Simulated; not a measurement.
# The substitutional impurity In_Al in AlN (P6_3mc) at charge −1, part 2 of 2

Aim: the structure, spin and electronic states of In_Al in AlN (P6_3mc) with charge −1. The model is a cell of 72 host atoms with 1 Al taken out and 1 In put in.

Plane-wave PAW DFT, r2SCAN; relaxation and single points of a defect supercell at fixed charge in a uniform background.

So far: The structure; Relaxing the atoms, r2SCAN.

### Step 2. Relaxing the atoms, r2SCAN (continued)

Level of this step: plane-wave PAW DFT, r2SCAN; relaxation of all atoms of a defect supercell at fixed charge in a uniform background; PAW set soft_1.

Step by step:

```tsv
step	energy less that of the first step (eV)	largest force component (eV/Å)
1	0.0000	6.3713
2	-3.2611	2.2457
3	-4.4806	0.9406
4	-4.5953	0.2922
5	-4.5896	0.6953
6	-4.6413	0.1199
7	-4.6489	0.2368
8	-4.6603	0.1389
9	-4.6748	0.1310
10	-4.6804	0.0779
11	-4.6874	0.0927
12	-4.6913	0.0911
13	-4.6939	0.0290
14	-4.6944	0.0210
15	-4.6945	0.0059
```

Relaxation step 5 was tried and not accepted.

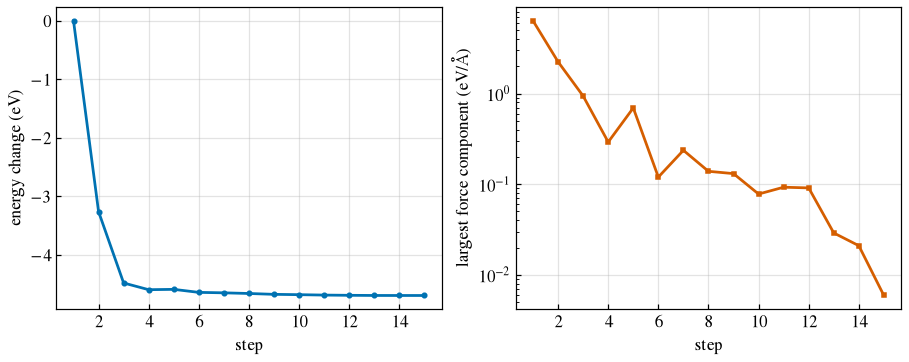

Energy and largest force along the relaxation.

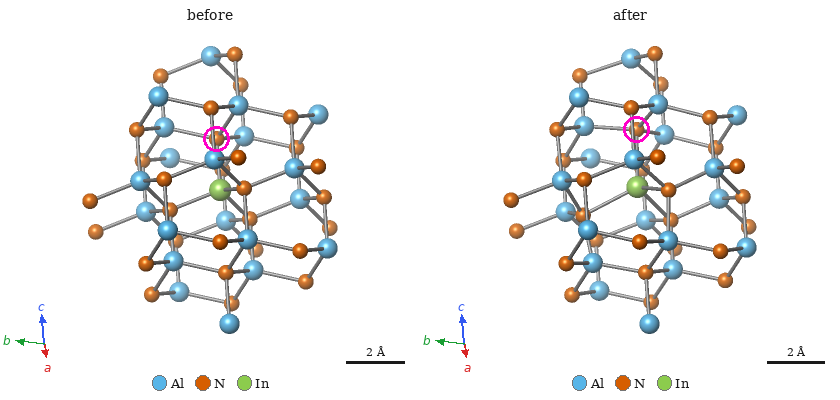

Before and after: the atoms that start within 5 Å of the centre. N40, which moves most, is ringed if it is among them.

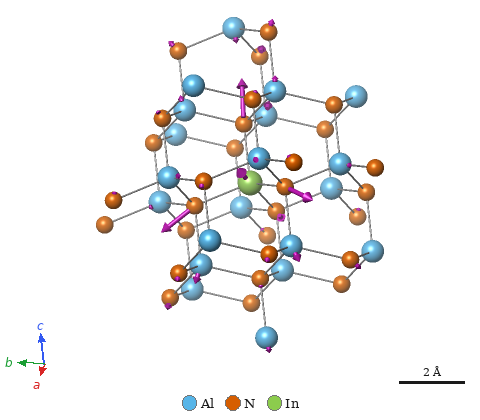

Displacements in the relaxation from the typed sites near the centre, exaggerated, the mean shift taken out; the longest in the cell stands for 0.37 Å.

The atoms that moved most (Å, from the sites as typed, ahead of the random displacement, the mean shift of all atoms taken out):

```tsv
atom	dx	dy	dz	length
N40	0.041	-0.026	0.367	0.370
N43	0.046	0.267	-0.171	0.321
N11	-0.207	-0.172	-0.170	0.318
In34	-0.139	0.081	0.059	0.172
Al41	0.011	0.038	-0.090	0.098
Al9	-0.027	-0.028	-0.089	0.097
Al37	0.044	-0.026	0.081	0.096
N35	0.076	-0.044	-0.039	0.096
```

The largest force component ends at 0.0059 eV/Å, within the tolerance of 0.02 eV/Å. The energy fell by 4.69 eV, counted from the randomly displaced start.

Neighbours of In34 at the end:

```tsv
atom	distance (Å)
N11	2.150
N43	2.150
N35	2.155
N40	2.217
Al42	2.929
Al10	2.930
Al45	3.028
Al13	3.031
```

### Step 3. Single point on the relaxed structure

The relaxed structure is kept and the sampling changed to a 2×2×2 shifted mesh. This run also reports how far each state near the gap is spread, and the spin density at the nuclei.

The sampling is now a 2×2×2 shifted mesh.

The input, qm1_M1.point/input.yaml:

```yaml
crystal:
  checkpoint: "../qm1_M1.relax.run"
  host: checkpoint
total_charge: -1
basis:
  ecutwfc: 500
  xc_grid: 2
hamiltonian:
  xc: r2scan
  pseudopotentials: { kind: paw, paw: { folder: soft_1 } }
kpoints:
  mp_grid: { grid: [2, 2, 2], shift: [0.5, 0.5, 0.5] }
magnetization:
  spin_polarized: true
  initial_magnetization: 1
  spin_locking: { lock_magnetization: hard }
scf:
  occupations: { method: fermi_dirac, width: 0.01 }
  max_iter: 60
output:
  forces: true
  eigenvalues: true
  charged_corrections:
    epsilon: [4.49, 4.49, 4.72]
    static_epsilon: [8.15, 8.15, 9.65]
    defect_position: [0.444444, 0.555556, 0.499602]
  eigenstates: { localisation: true }
  populations: true
  efg: {}
  band_densities: [{ bands: [v1, v1] }, { bands: [c1, c1] }]
  write_density: true
  write_potential: true
  volumetric_format: npy
  elf: true
checkpoint:
  read: "../qm1_M1.relax.run"
  write: "../qm1_M1.point.run"
  compress: false
  write_wavefunctions: false
  write_every: 100000
```

The run is started by

```console
> dft run input.yaml --threads 4 --pin off --max-ram 7536MiB --backend cpu --events-out ev --progress --plain --runs-dir out
```

Numbers of over 12 decimals in the logs are rounded to 6 here.

Log:

```text
[...]
crystal.checkpoint: the structure is that of <dir>, a `relax` run, at its step 15: its result, under r2scan at a charge of -1 e; 72 atoms read, 0 with a starting moment; crystal.structure_sha256 for this input is
In: output.efg is read without spin–orbit coupling, which moves field gradients at and beside such atoms by some per cent and up to a factor of two; PAW files take it under magnetization.noncollinear and magnetization.spin_orbit
[...]
Crystal: 72 atoms, lattice volume = 748.907 Å³
Basis set: ecut = 500 eV, 18913 PW (Γ), exchange–correlation on 144×144×150 points (8 copies of the dense FFT grid, shifted against one another)
Bands: 222, of which v1, the nominal top of the filled ones, is band 150 counted from 1 (149 counted from 0)
Symmetry: 1 space group operations
[...]
k-points: 4 of 8 (time reversal used)
[...]
Stability of the state it starts from, as read at its close in the collinear treatment: not read, because the mixer in use, unlike msr1, does not test its closes by its own steps (another_mixer); its run was given moments
Starting moments: Σ|m| = 1 μB on 72 of 72 sites; this step starts from the density that it was given
[...]
SCF iter  10: F=-38480.995668 eV  HF=-38480.995668 eV  |F-HF|=1.07e-9  |Δ(HF+E_count)|=  8.51e-10  Δρ=4.67e-7 (↑4.53e-7 ↓4.67e-7)  dr2=4.29e-9  dr2_τ=4.65e-11  dr2_m=1.90e-10  M=1.000 μB ∫|m|=1.132 μB  ethr=6.75e-12  ⟨swp⟩=6.5  Hψ=7095  notcnv=0
SCF 1 converged in 10 iterations: F = -38480.995668 eV  dr2 = 4.29e-9
[...]
this state was not tested for a lower state beside it, because the mixer in use, unlike msr1, does not test its closes by its own steps (another_mixer; see scf.mixing.algorithm and scf.lower_state_search)
SCF converged after 10 iterations
Magnetization: 1.0000 μB (150.0000 up, 149.0000 down)
Absolute magnetization: 1.1414 μB (∫|ρ↑−ρ↓|, with the PAW one-centre terms)
[...]
Per-site moments (μB) at R_I (Å): [(7.548502893679174e-5, 0.774439), (0.000465399, 0.751028), (0.0011871, 0.777118), [... 69 left out ...]
Free energy (F): -38480.995668 eV
[...]
Internal energy: -38480.995668 eV  (E = F + TS)
E sigma→0 (E₀):  -38480.995668 eV
Fermi energy:    11.880669 (↑ 12.100982, ↓ 9.796633) eV
[...]
--- Forces (eV/Å), atoms counted from 1 ---
  atom   1  Al     0.02084196    -0.01691627    -0.02402740
  atom   2  Al    -0.03559081     0.00846210    -0.01989090
  [... 7 atoms left out ...]
  atom  10  Al    -0.05933512    -0.01881923    -0.04423786
  atom  11  N      0.02734566     0.06659446     0.05140526
  [... 21 atoms left out ...]
  atom  33  Al     0.03112942    -0.02096960    -0.01806447
  atom  34  In     0.04727615    -0.03133564    -0.00367845
  atom  35  N      0.05359383    -0.03233702     0.01571895
  atom  36  N     -0.05333811     0.03069190     0.02790198
  [... 3 atoms left out ...]
  atom  40  N     -0.06110939     0.04925843     0.01739371
  [... 1 atom left out ...]
  atom  42  Al    -0.01052832     0.05698767    -0.04081513
  atom  43  N     -0.04259860    -0.05334497     0.05310953
  [... 14 atoms left out ...]
  atom  58  Al    -0.02645316     0.01341126    -0.02070370
  [... 14 atoms left out ...]
  max |Σ_I F_I| component: 9.74e-3 eV/Å
--- PAW observables at the nuclei: V_zz in 10²¹ V/m², potentials from the cell's mean, atoms counted from 1 ---
  [... 18 lines on atoms farther from the defect left out ...]
  atom  10  Al V_zz =    -1.294575   η = 0.3632   by run symmetry: allowed
            electrostatic potential = -1231.257048 V   contact ρ = 10108.007715 e/Å³   contact ρ_s (e/Å³): all electrons -0.018993, valence -0.016765
  atom  11  N  V_zz =    +1.001229   η = 0.5179   by run symmetry: allowed
[...]
atom  33  Al V_zz =    -0.421323   η = 0.7665   by run symmetry: allowed
[...]
atom  34  In V_zz =    +5.783321   η = 0.8527   by run symmetry: allowed
[...]
atom  35  N  V_zz =    +1.596491   η = 0.1302   by run symmetry: allowed
[...]
atom  36  N  V_zz =    +0.201442   η = 0.9574   by run symmetry: allowed
[...]
atom  40  N  V_zz =    +0.868029   η = 0.5531   by run symmetry: allowed
[...]
atom  42  Al V_zz =    -1.293036   η = 0.3626   by run symmetry: allowed
[...]
atom  43  N  V_zz =    +0.999152   η = 0.5183   by run symmetry: allowed
[...]
atom  58  Al V_zz =    +0.968127   η = 0.3890   by run symmetry: allowed
[...]
F Makov-Payne    = n/a  (the rows are of the electrons' constant alone; dft place-levels tells what screens the charge)
[...]
--- Band table (eV; the first three rows and the last of 8) ---
[...]
[... further k-points left out ...]
--- Löwdin populations: 72 sites ---
  site symbol       q [e]    m [muB]
     0     Al      1.8690     0.0004
     1     Al      1.8762     0.0024
  [... 7 atoms left out ...]
     9     Al      1.9245     0.0622
    10      N      6.0651     0.1254
  [... 21 atoms left out ...]
    32     Al      1.8731     0.0028
    33     In     12.2159     0.2383
    34      N      6.0432    -0.0051
    35      N      6.0664    -0.0016
  [... 3 atoms left out ...]
    39      N      6.0641     0.1275
  [... 1 atom left out ...]
    41     Al      1.9249     0.0626
    42      N      6.0652     0.1268
  [... 14 atoms left out ...]
    57     Al      1.8769     0.0031
  [... 14 atoms left out ...]
  spilling = 0.008365 (of n_electrons = 299.000000)
--- Band densities, each state counted as filled ---
  window                                       electrons  max residual (eV)  cut levels
  bands: [v1, v1]                    1.000000 + 1.000000             2.1e-4           0
  bands: [c1, c1]                    1.000000 + 1.000000             1.4e-4           0
```

The job ended after 2.9 min (4 threads of Arm Neoverse V2, shared host; peak memory 4.7 GiB).

Under r2SCAN at a 2×2×2 shifted mesh the largest force component on this structure is 0.07 eV/Å.

From eigenstates.tsv, first k-point; energies on the run's zero. The participation number counts the atoms that a state is spread over, of 72; bands count from 0.

```tsv
spin	band	energy (eV)	occupation	participation	largest share on	share
down	143	6.724	1.00	29.7	N36	0.11
down	144	6.752	1.00	35.6	N43	0.08
down	145	6.781	1.00	36.2	N11	0.06
down	146	6.911	1.00	25.4	N11	0.12
down	147	7.151	1.00	10.6	N35	0.23
down	148	7.189	1.00	12.2	N40	0.23
down	149	12.488	0.00	12.7	In34	0.21
down	150	13.018	0.00	60.1	In34	0.04
down	151	13.137	0.00	63.5	Al29	0.03
down	152	13.270	0.00	63.1	Al1	0.03
down	153	13.357	0.00	60.8	In34	0.05
up	144	6.705	1.00	27.8	N43	0.10
up	145	6.757	1.00	39.6	N59	0.04
up	146	6.848	1.00	36.3	N11	0.07
up	147	7.059	1.00	14.7	N43	0.15
up	148	7.072	1.00	16.5	N40	0.16
up	149	11.512	1.00	10.1	In34	0.22
up	150	12.938	0.00	51.0	In34	0.06
up	151	13.031	0.00	37.8	In34	0.10
up	152	13.190	0.00	64.6	In34	0.03
up	153	13.261	0.00	61.1	In34	0.04
up	154	13.365	0.00	64.5	Al22	0.03
```

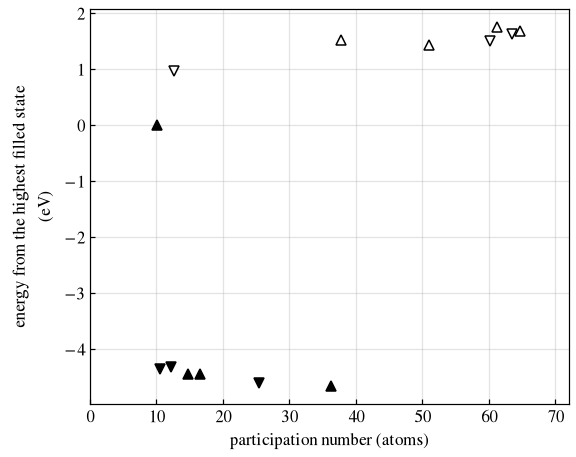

States next to the filling edge at the first k-point: energy against spread. Filled marks are occupied, open marks empty; triangles up and down are the spins.

Under r2SCAN at the first k-point of a 2×2×2 shifted mesh, the highest filled state is spin up, spread over 10 of 72 atoms, and the lowest empty one, 0.98 eV above it, is spin down, spread over 13 of 72 atoms.

Löwdin populations of the atoms near the centre, and their excess over far atoms of the same element, which can also hold differences between inequivalent host sites (the log counts sites from 0):

```tsv
atom	distance from the centre (Å)	electrons	excess
In34	0.17	12.216	-
N35	1.99	6.043	-0.035
N43	2.20	6.065	-0.013
N11	2.20	6.065	-0.013
N40	2.26	6.064	-0.014
Al42	3.07	1.925	0.054
Al10	3.07	1.924	0.054
Al33	3.08	1.873	0.002
```

The largest moments in the atoms' spheres: N40 0.10, N43 0.10, N11 0.10, In34 0.05, N19 0.02, N48 0.02 μB.

Contact couplings A = (2/3) μ0 ge μB gN μN ρs / (2S h), for each element's most abundant magnetic isotope:

```tsv
atom	isotope	distance from the centre (Å)	contact spin density (e/Å³)	A (MHz)
In34	115In	0.17	23.5	3432.5
N40	14N	2.26	1.37	65.8
N43	14N	2.20	1.22	58.2
N11	14N	2.20	1.20	57.6
Al29	27Al	5.36	0.148	25.5
Al61	27Al	5.36	0.147	25.3
N19	14N	3.66	0.344	16.5
N48	14N	3.66	0.328	15.7
N16	14N	3.66	0.323	15.5
Al18	27Al	5.38	0.0752	13.0
```

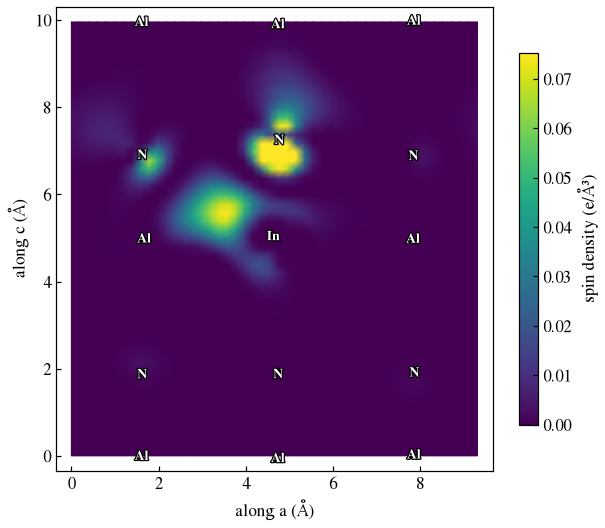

Spin density in the ac plane at fractional y = 0.556, through the centre, with atoms of Al and N and In within 0.45 Å of it.

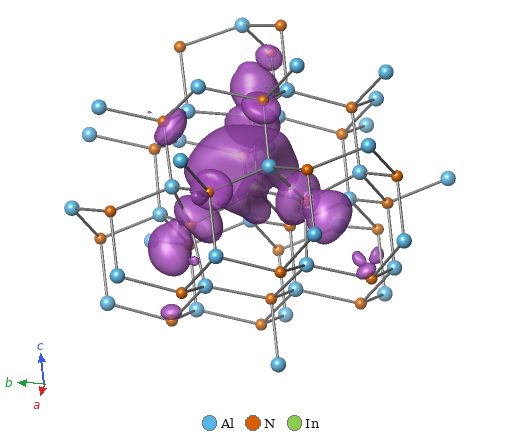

Surface of spin density = 0.0095 e/Å³, which holds about 70 % of the integral of its size. Atoms within 5.5 Å of the centre are drawn.

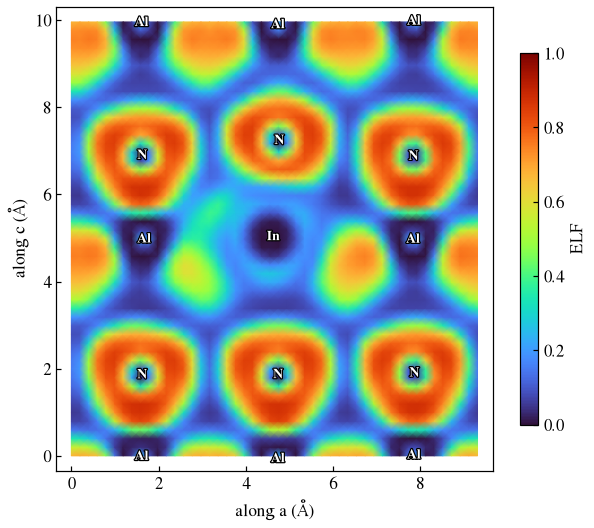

ELF in the ac plane at fractional y = 0.556, through the centre, with atoms of Al and N and In within 0.45 Å of it. It is the smooth field of the valence electrons, not physical close to the nuclei.

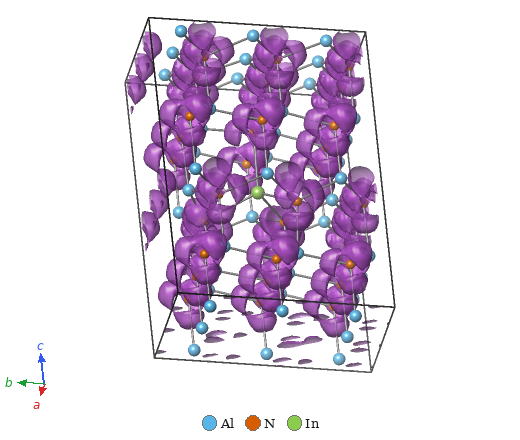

Surface of ELF = 0.82.

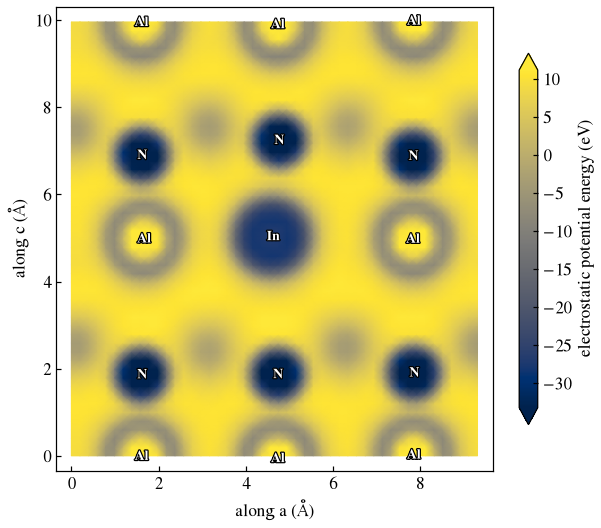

Electrostatic potential energy in the ac plane at fractional y = 0.556, through the centre, with atoms of Al and N and In within 0.45 Å of it. With pseudopotentials it is smooth inside the atoms' cores, unlike the true potential.

From the caveats of place-levels on the r2SCAN run of this state at a 2×2×2 shifted mesh, each cut to its opening words:

- charge −1 (1 μB): its displacements don't fall off away from the defect: farther atoms stand 0.021 Å off the host's places
- charge −1 (1 μB): flagged: stability check not made

### Step 4. What came out

- charge: −1
- total moment: 1.00 μB, locked in the input
- energy gained in the first finished relaxation of this state as set up: 4.69 eV, from the randomly displaced start
- largest displacement from the ideal sites: 0.37 Å
- neighbours of In34: N 2.15, N 2.15, N 2.15, N 2.22, Al 2.93, Al 2.93 Å
- move of In34 off its site: 0.17 Å
- highest filled state at the first k-point: spin up, spread over 10 of 72 atoms
- lowest empty state at the first k-point: 0.98 eV above it, spin down, spread over 13 of 72 atoms
- largest contact hyperfine coupling: 3432 MHz (115In, In34)

What this shows: At charge −1 the cell relaxes by 4.69 eV from its start (a figure that depends in part on that start) in its first finished relaxation; after the last one (r2SCAN) atoms stand up to 0.37 Å from the ideal sites; at the first k-point the highest filled state is spread over 10 of 72 atoms and the lowest empty one lies 0.98 eV above it. place-levels (r2SCAN) holds charge −1 at 1 μB, and puts (0/−1) at 5.26 eV above the valence top, with a gap of 4.88 eV. The energy fell by 4.695 eV from the randomly displaced start; against the sites as typed, N40 ends farthest off, by 0.37 Å, once the mean shift is taken out. Against a neutral run at the same places, place-levels reads the difference in charge as narrow (1.11 Å where it is widest against the cell, wide from 1.40 Å); the carrier so read can be that of either run. Limits: r2SCAN makes the gap too small and tends to spread out bound carriers; spin–orbit coupling, which can matter with heavy atoms, is left out.

[Logs are printed without paths, hosts, clocks, repeated set-up lines and the standing remarks that a program may print on its own settings, such as how far it seeks lower states.]

[Hosts, paths, dates, database ids (printed as entryN), source tags and the programs' standing remarks are cut or masked in the printed files.]

[A defect's name tells the site on which it was built; relaxed atoms can leave that site.]

[For some hosts the program warned that the k-mesh of the response run may be too coarse for force constants and the static dielectric constant; such warnings are not shown here.]
